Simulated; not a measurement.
# BH3+ (doublet): from Hartree-Fock to the top rungs, aug-cc-pVDZ, part 2 of 2

Gaussian basis; aug-cc-pVDZ, core rule «outside noble gas», up to 1 orbitals frozen.

### 8 CCSDT(Q) on UHF

The input, in.yaml:

```yaml
crystal:
  periodic: [false, false, false]
  atoms:
    - {symbol: B, position_ang: [0.000000, 0.000000, 0.068140]}
    - {symbol: H, position_ang: [0.000000, 0.717784, -0.986606]}
    - {symbol: H, position_ang: [0.000000, 0.000000, 1.242354]}
    - {symbol: H, position_ang: [0.000000, -0.717784, -0.986606]}
basis:
  gaussian: {orbitals: aug-cc-pVDZ}
total_charge: 1
magnetization: {spin_polarized: true, initial_magnetization: 1}
correlation: {method: ccsdt_q, electrons: outside_noble_gas}
```

Launch:

```bash
> dft run in.yaml --threads 1 --pin off --events-out ev --progress --plain --max-ram 2393MiB
```

The log of the run (excerpt; [...] marks lines left out):

```text
Functional definition: HF
  name "HF"
  cite "Fock, Z. Phys. 61, 126 (1930) doi:10.1007/BF01340294"
  parent pbe
[...]
806 factors; integrals over basis functions are off by at most 1.9e-7 eV
[...]
mean field -706.97640732 eV, -25.9809037631 hartree, gradient 2.8e-6 eV, S^2 0.759941; 0 other end points of the search recorded, 0 dependent functions left out
1 core orbitals not correlated: weight in the atoms' cores, before any rotation towards them, 1.000 or more for the frozen orbitals, at most 0.000 for the correlated occupied ones
reference -706.97640732 eV, -25.9809037631 hartree; 3, 2 occupied and 46, 47 virtual orbitals, 806 factors
second order -1.91087628 eV of doubles, -0.00000000 eV of singles
cycle   1  -2.32012952 eV  change   -4.1e-1 eV  update   4.7e-2
[...]
cycle  12  -2.53739435 eV  change   -7.5e-8 eV  update   3.3e-7
perturbative correction -0.00055521 eV, -0.0000204036 hartree
Total energy: -709.51435688 eV, -26.0741716892 hartree
```

Wall time 9.5 s (1 thread of Intel Xeon Platinum 8488C, shared host); peak memory 0.29 GiB.

From the report: ⟨S²⟩ of the determinant 0.760 (pure doublet: 0.75); correlation -2.5379 eV; T1 0.010; largest double amplitude 0.05.

### 9 CASSCF and MRCISD+Q, 5 electrons in 7 orbitals

Changes to in.yaml since step 8:

```diff
@@ -10,3 +10,3 @@
 total_charge: 1
-magnetization: {spin_polarized: true, initial_magnetization: 1}
-correlation: {method: ccsdt_q, electrons: outside_noble_gas}
+magnetization: {spin_polarized: false, initial_magnetization: 1}
+correlation: {method: fic_mrcisd_q, electrons: outside_noble_gas, active_space: {window: {electrons: 5, orbitals: 7}, shells: [{species: B, l: s, shell: 2}, {species: B, l: p, shell: 2}, {species: H, l: s, shell: 1}]}}
```

The command is unchanged.

The log of the run (excerpt; [...] marks lines left out):

```text
Functional definition: HF
  name "HF"
  cite "Fock, Z. Phys. 61, 126 (1930) doi:10.1007/BF01340294"
  parent pbe
[...]
806 factors; integrals over basis functions are off by at most 1.9e-7 eV
[...]
mean field -706.85887059 eV, -25.9765843679 hartree, gradient 1.5e-6 eV, S^2 0.750000; 0 other end points of the search recorded, 0 dependent functions left out
reference -706.85887059 eV, -25.9765843679 hartree; 4, 3 occupied and 46, 47 virtual orbitals, 806 factors
state -708.20415518 eV, -26.0260226649 hartree
contracted CI cycle   1: correlation 0.00000000 eV, 0.0000000000 hartree, residual 9.08e0 eV
contracted CI cycle   2: correlation -1.20579591 eV, -0.0443121825 hartree, residual 2.08e0 eV
contracted CI cycle   3: correlation -1.26607111 eV, -0.0465272551 hartree, residual 5.16e-1 eV
contracted CI cycle   4: correlation -1.27002495 eV, -0.0466725562 hartree, residual 1.48e-1 eV
contracted CI cycle   5: correlation -1.27032666 eV, -0.0466836436 hartree, residual 4.13e-2 eV
contracted CI cycle   6: correlation -1.27034922 eV, -0.0466844729 hartree, residual 1.12e-2 eV
contracted CI cycle   7: correlation -1.27035076 eV, -0.0466845295 hartree, residual 3.18e-3 eV
contracted CI cycle   8: correlation -1.27035088 eV, -0.0466845338 hartree, residual 8.43e-4 eV
state -708.20415518 eV, -26.0260226649 hartree; corrected -709.50480468 eV, -26.0738206525 hartree
Total energy: -709.50480468 eV, -26.0738206525 hartree
Checks for a lower state left out: starts, orbital_swaps
```

It took 1.4 s on 1 thread of Intel Xeon Platinum 8488C, shared host.

From the report: 194 determinants; active occupations 1.97, 1.96, 1.00, 0.02, 0.02, 0.01, 0.01.

### 10 CASSCF and NEVPT2, 5 electrons in 7 orbitals

The input, in.yaml:

```yaml
crystal:
  periodic: [false, false, false]
  atoms:
    - {symbol: B, position_ang: [0.000000, 0.000000, 0.068140]}
    - {symbol: H, position_ang: [0.000000, 0.717784, -0.986606]}
    - {symbol: H, position_ang: [0.000000, 0.000000, 1.242354]}
    - {symbol: H, position_ang: [0.000000, -0.717784, -0.986606]}
basis:
  gaussian: {orbitals: aug-cc-pVDZ}
total_charge: 1
magnetization: {spin_polarized: false, initial_magnetization: 1}
correlation: {method: sc_nevpt2, electrons: outside_noble_gas, active_space: {window: {electrons: 5, orbitals: 7}, shells: [{species: B, l: s, shell: 2}, {species: B, l: p, shell: 2}, {species: H, l: s, shell: 1}]}}
```

Launched as before.

The log of the run:

```text
Functional definition: HF
  name "HF"
  cite "Fock, Z. Phys. 61, 126 (1930) doi:10.1007/BF01340294"
  parent pbe
  exchange = exact_x
  correlation = 0
806 factors; integrals over basis functions are off by at most 1.9e-7 eV
mean field evaluation 1: about -706.4161 eV, gradient 9.3e0 eV
mean field evaluation 2: about -706.4147 eV, gradient 9.3e0 eV
mean field evaluation 4: about -706.8581 eV, gradient 3.2e-1 eV
mean field evaluation 8: about -706.8589 eV, gradient 4.1e-5 eV
mean field -706.85887059 eV, -25.9765843679 hartree, gradient 1.5e-6 eV, S^2 0.750000; 0 other end points of the search recorded, 0 dependent functions left out
reference -706.85887059 eV, -25.9765843679 hartree; 4, 3 occupied and 46, 47 virtual orbitals, 806 factors
state -708.20415518 eV, -26.0260226649 hartree
state -708.20415518 eV, -26.0260226649 hartree; corrected -709.12418088 eV, -26.0598329857 hartree
Total energy: -709.12418088 eV, -26.0598329857 hartree
Checks for a lower state left out: starts, orbital_swaps
```

Run time: 0.75 s. Hardware: 1 thread of Intel Xeon Platinum 8488C, shared host.

From the report: 194 determinants; active occupations 1.97, 1.96, 1.00, 0.02, 0.02, 0.01, 0.01.

### 11 Full CI

Changes to in.yaml since step 10:

```diff
@@ -11,2 +11,2 @@
 magnetization: {spin_polarized: false, initial_magnetization: 1}
-correlation: {method: sc_nevpt2, electrons: outside_noble_gas, active_space: {window: {electrons: 5, orbitals: 7}, shells: [{species: B, l: s, shell: 2}, {species: B, l: p, shell: 2}, {species: H, l: s, shell: 1}]}}
+correlation: {method: fci, electrons: outside_noble_gas}
```

Launched as before.

The log of the run:

```text
Functional definition: HF
  name "HF"
  cite "Fock, Z. Phys. 61, 126 (1930) doi:10.1007/BF01340294"
  parent pbe
  exchange = exact_x
  correlation = 0
806 factors; integrals over basis functions are off by at most 1.9e-7 eV
mean field evaluation 1: about -706.4161 eV, gradient 9.3e0 eV
mean field evaluation 2: about -706.4147 eV, gradient 9.3e0 eV
mean field evaluation 4: about -706.8581 eV, gradient 3.2e-1 eV
mean field evaluation 8: about -706.8589 eV, gradient 4.1e-5 eV
mean field -706.85887059 eV, -25.9765843679 hartree, gradient 1.5e-6 eV, S^2 0.750000; 0 other end points of the search recorded, 0 dependent functions left out
mean field evaluation 16: about -706.9758 eV, gradient 1.7e-1 eV
1 core orbitals not correlated: weight in the atoms' cores, before any rotation towards them, 1.000 or more for the frozen orbitals, at most 0.000 for the correlated occupied ones
reference -706.85887059 eV, -25.9765843679 hartree; 3, 2 occupied and 46, 47 virtual orbitals, 806 factors
state -709.51425390 eV, -26.0741679049 hartree
Total energy: -709.51425390 eV, -26.0741679049 hartree
```

It took 68 s on 1 thread of Intel Xeon Platinum 8488C, shared host; peak memory 0.79 GiB.

From the report: 5,503,856 determinants, symmetry B2.

### 12 How many determinants matter

Natural occupations of the FCI state about the gap (report; correlated orbitals 1 to 10): 1.956, 1.953, 0.992, 0.020, 0.018, 0.015, 0.013, 0.007, 0.006, 0.004. The count of effectively unpaired electrons, Σ n²(2 − n)², is 1.02; a single determinant of this spin has 1.

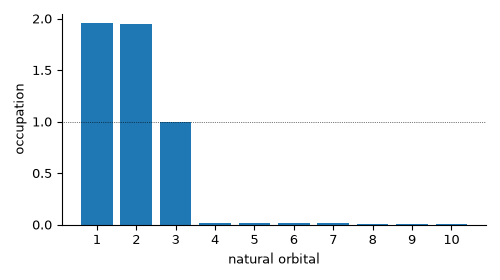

Natural occupations of the FCI state.

### 13 All levels against the top one

The yardstick is full CI for this spin, exact in this basis with these frozen cores. Rows without a time come out of other runs: HF, MP2 and CCSD of CCSD(T), CCSDT of CCSDT(Q), CASSCF and MRCISD of the multireference runs. The times of RCCSD(T), UCCSD(T) include forces.

Differences are taken before rounding.

| method | energy from the lowest RHF (meV) | from FCI (meV) | time |
| --- | --- | --- | --- |
| RHF | 0.0 | +2655.4 |  |
| UHF | -117.5 | +2537.8 |  |
| RMP2 | -2035.7 | +619.7 |  |
| UMP2 | -2028.4 | +627.0 |  |
| CISD | -2553.6 | +101.8 | 0.87 s |
| RCCSD | -2603.7 | +51.7 |  |
| UCCSD | -2606.0 | +49.3 |  |
| RCCSD(T) | -2643.2 | +12.2 | 2.1 s |
| UCCSD(T) | -2643.3 | +12.1 | 2.1 s |
| BCCD(T) | -2643.2 | +12.2 | 1.1 s |
| RCCSDT | -2654.7 | +0.6 |  |
| UCCSDT | -2654.9 | +0.5 |  |
| RCCSDT(Q) | -2655.3 | +0.1 | 9.5 s |
| UCCSDT(Q) | -2655.5 | -0.1 | 9.5 s |
| CASSCF valence | -1345.3 | +1310.1 |  |
| NEVPT2 valence | -2265.3 | +390.1 | 0.75 s |
| MRCISD valence | -2615.6 | +39.7 |  |
| MRCISD+Q valence | -2645.9 | +9.4 | 1.4 s |
| FCI | -2655.4 | 0 | 68 s |

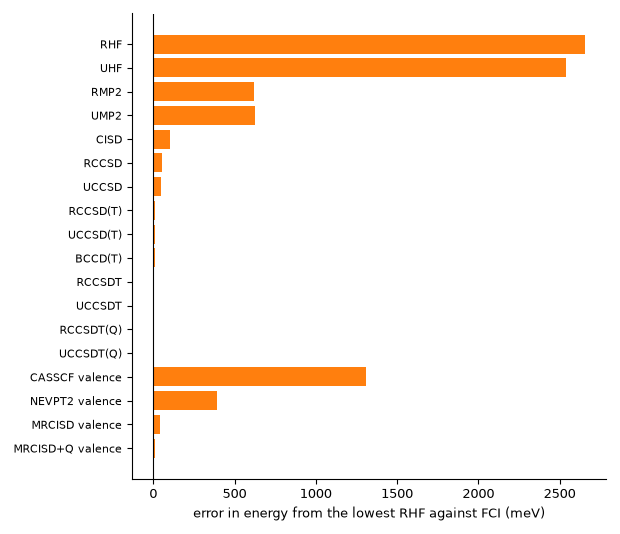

How far each level lands from FCI.

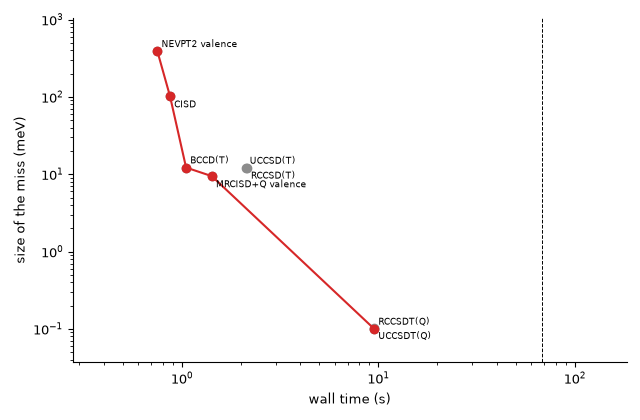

Miss against cost. Red marks the levels that no quicker level drawn beats (of those quicker than the yardstick), and the dashed line is the time of FCI. Misses under 0.1 meV are drawn at that value. Times are from a shared host.

### 14 Results

This closing draws on all 2 parts.

```
                         quantity                                                                                                value
         FCI below the RHF energy                                                                                           -2.6554 eV
                    RMP2 from FCI                                                                                           +619.7 meV
                    UMP2 from FCI                                                                                           +627.0 meV
                   RCCSD from FCI                                                                                            +51.7 meV
                RCCSD(T) from FCI                                                                                            +12.2 meV
                UCCSD(T) from FCI                                                                                            +12.1 meV
               RCCSDT(Q) from FCI                                                                                             +0.1 meV
               UCCSDT(Q) from FCI                                                                                             -0.1 meV
          NEVPT2 valence from FCI                                                                                           +390.1 meV
        MRCISD+Q valence from FCI                                                                                             +9.4 meV
levels within 1 kcal/mol (43 meV)  RCCSD(T), UCCSD(T), BCCD(T), RCCSDT, UCCSDT, RCCSDT(Q), UCCSDT(Q), MRCISD valence, MRCISD+Q valence
                    T1 diagnostic                                                                                                0.017
   effectively unpaired electrons                                                                                                 1.02
```

In words: RCCSD(T) lands +12.2 meV from the yardstick (0.5 % of the correlation energy). One determinant dominates. Of the multireference levels listed MRCISD+Q valence comes nearest in total energy (+9.4 meV), which doesn't show that its space is the better one. These misses are within one basis, not against nature; the frozen cores of restricted and unrestricted runs differ, which can shift their rows.

For cost: RCCSDT(Q) gets within 0.1 meV in 9.5 s, where FCI took 68 s; the quickest level in the cost chart, NEVPT2 valence, takes 0.75 s and misses by 390.1 meV.
